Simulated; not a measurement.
# SnO2 (P4_2/mnm):V_O (site 2), thermodynamic levels from a 54-atom cell, part 2 of 2

Aim: at which Fermi levels does V_O (site 2) in SnO2 (P4_2/mnm) change its charge? The model is a cell of 54 host atoms with 1 O taken out.

Place-levels on r2SCAN runs: charge-transition levels and formation energies with image-charge correction and potential alignment at the atomic sites; PAW set soft_1.

So far. Step 3 (Levels against the band edges, r2SCAN): The host's formation energy from the elements is -1.867 eV per atom; it sets how far the chemical potentials can move.

## Step 3: Levels against the band edges, r2SCAN (continued)

Limit set by the element alone; other compounds of these elements are not counted. Chemical potentials from the elements' reference states: O 0.00 eV, Sn -5.60 eV. Formation energy by charge state (O-rich; gap 1.80 eV):

```csv
charge,at valence top (eV),at conduction bottom (eV),correction included (eV)
+2,1.62,5.21,0.48
+1,3.05,4.85,0.08
0,4.59,4.59,0.00
−1,6.56,4.76,-1.12
```

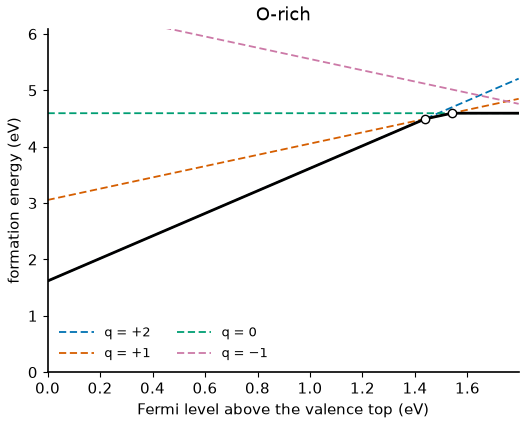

Formation energy against Fermi level; the thick line follows the lowest charge state and circles mark the transition levels.

Limit set by the element alone; other compounds of these elements are not counted. Chemical potentials from the elements' reference states: Sn 0.00 eV, O -2.80 eV. Formation energies (Sn-rich), with the Fermi level at the valence top and at the conduction bottom (gap 1.80 eV):

```csv
charge,at valence top (eV),at conduction bottom (eV),correction included (eV)
+2,-1.18,2.41,0.48
+1,0.25,2.05,0.08
0,1.79,1.79,0.00
−1,3.76,1.96,-1.12
```

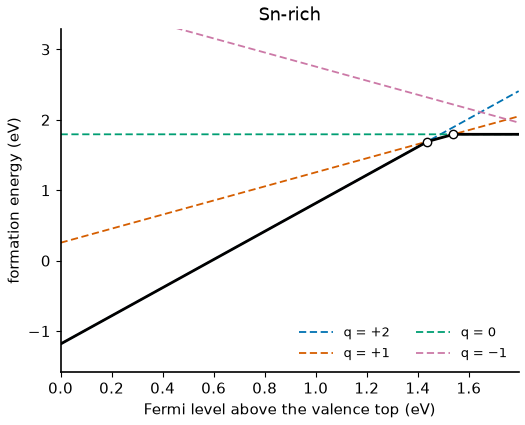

Formation energy against Fermi level; the thick line follows the lowest charge state and circles mark the transition levels.

The charge transition levels (eV, zero at the valence-band top of the host):

```csv
,conduction bottom,valence top
V_O2,1.80,0.00
```

```csv
,level,energy (eV)
V_O2,(+2/+1),1.44
V_O2,(+1/0),1.54
V_O2,(0/−1),1.96
```

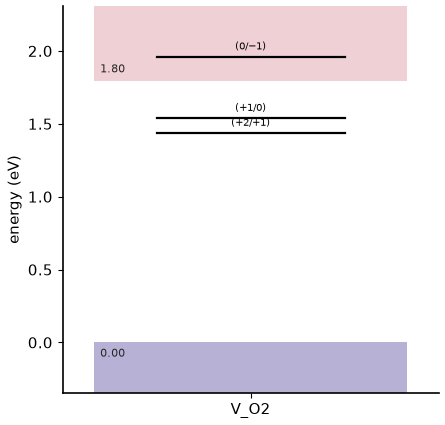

Charge transition levels. Shaded: valence and conduction bands.

## Step 4: Effect of the sampling

The relaxations' own energies give the levels at their sampling, for comparison.

levels.relax_mesh.yaml

```yaml
host:
  run: host.relax.run
  levels_from: { run: edges.relax.run }
states: [qm1_M1.relax.run, q0.relax.run, qp1_M1.relax.run, qp2.relax.run]
chemical_potentials:
  O:
    energy: -565.989614
    dataset: <sha256 of the dataset>
```

The run is started by

```sh
$ dft place-levels levels.relax_mesh.yaml -- --threads 4 --pin off --max-ram 15073MiB
```

What it wrote:

```text
(+2/+1) 1.472 eV above the valence edge, 0.323 eV under the conduction edge
(+1/0) 1.572 eV above the valence edge, 0.223 eV under the conduction edge
[...]
formation energy of charge +2: +1.614 eV with the Fermi level at the valence edge
formation energy of charge +1: +3.086 eV with the Fermi level at the valence edge
formation energy of charge 0: +4.658 eV with the Fermi level at the valence edge
formation energy of charge -1: +6.603 eV with the Fermi level at the valence edge
  edges by r2scan of host.levels_from (edges.relax.run), its mesh sampled to repeats of 28.55 Å (the valence edge +0.292 eV and the conduction edge -1.541 eV from those of the host's own run), gap 1.795 eV; the host is sampled to repeats of 11.72 Å
[... the lines on each state left out ...]
```

Elapsed: 0.13 s, on 4 threads of Arm Neoverse V2, shared host.

Levels between neighbouring charges, in eV above the valence top:

```csv
,gap (eV),(+2/+1),(+1/0),(0/−1)
"one point at (¼, ¼, ¼)",1.80,1.47,1.57,1.94
a 2×2×2 shifted mesh,1.80,1.44,1.54,1.96
```

Going from one point at (¼, ¼, ¼) to a 2×2×2 shifted mesh moves the levels that carry no band-filling term by up to 0.03 eV and formation energies against the elements by up to 0.06 eV; band-filling terms, which differ between samplings, are in these energies.

## Step 5: Outcome

| Item | Value |
| --- | --- |
| gap of the host | 1.80 eV (r2SCAN) |
| level (plus 2/plus 1) | 1.44 eV above the valence top |
| level (plus 1/0) | 1.54 eV above the valence top |
| level (0/minus 1) | 1.96 eV above the valence top, past the conduction bottom (3.27 eV above the valence top without the band-filling term) |
| lowest of the charges placed, just above the valence top (0.02 eV) | +2 |
| lowest of the charges placed, just below the conduction bottom (0.02 eV) | 0 |
| lowest formation energy at mid-gap of the charges run, O-rich | 3.41 eV |
| lowest formation energy at mid-gap of the charges run, Sn-rich | 0.61 eV |

What this shows: Of the charges placed (−1, 0, +1 and +2), the lowest changes at 1.44 eV (+2/+1) and 1.54 eV (+1/0) above the valence top, in a gap of 1.80 eV. (+2/+1) lies nearer to a band edge than the share of the finite-size correction in it (0.40 eV), and that correction holds for a localised charge alone. Charges above +2 were not placed, so these runs say nothing of levels that involve them. States placed: +2 at 0 μB; +1 at 1 μB; 0 at 0 μB; −1 at 1 μB. Other spin states or structures, where not listed, weren't placed. The program finds carriers beyond a band edge of the host and adds a band-filling term at charge −1 (-1.31 eV); steps to such a charge show no bound level, and a defect level inside a band would be read the same way. Going from one point at (¼, ¼, ¼) to a 2×2×2 shifted mesh moves the levels that carry no band-filling term by up to 0.03 eV and formation energies against the elements by up to 0.06 eV; band-filling terms, which differ between samplings, are in these energies. The program doubts the alignment of potentials for at least one state, a sign that the cell is small. Limits: the images are only 6.7 Å apart; r2SCAN makes the gap too small and tends to spread out bound carriers; where a gas molecule sets a chemical potential or the host's formation energy, its binding is uncorrected; spin–orbit coupling, which can matter with heavy atoms, is left out; force components of up to 0.18 eV/Å remain in a run at the final settings.

Computed beside measured:

```
                             quantity  measured           r2SCAN
band gap (least gap of the host) (eV)       3.6  1.80 (-1.80 eV)
```

Measured values from pmc:6679235 (2019).

Verdict: The band gap is off by -1.80 eV. Local and semilocal functionals usually give gaps below the measured ones. Spin-orbit coupling, left out here, can change the gap with such heavy elements. Zero-point and thermal motion shift the measured gap.

[Logs are printed without paths, hosts, clocks, repeated set-up lines and the standing remarks that a program may print on its own settings, such as how far it seeks lower states.]

[Hosts, paths, dates, database ids (printed as entryN), source tags and the programs' standing remarks are cut or masked in the printed files.]

[Where a table of states has a column of steps, it counts the stored structures, which are thinned; the runs took as many ionic steps or more.]

[A defect's name tells the site on which it was built; relaxed atoms can leave that site.]

[For some hosts the program warned that the k-mesh of the response run may be too coarse for force constants and the static dielectric constant; such warnings are not shown here.]
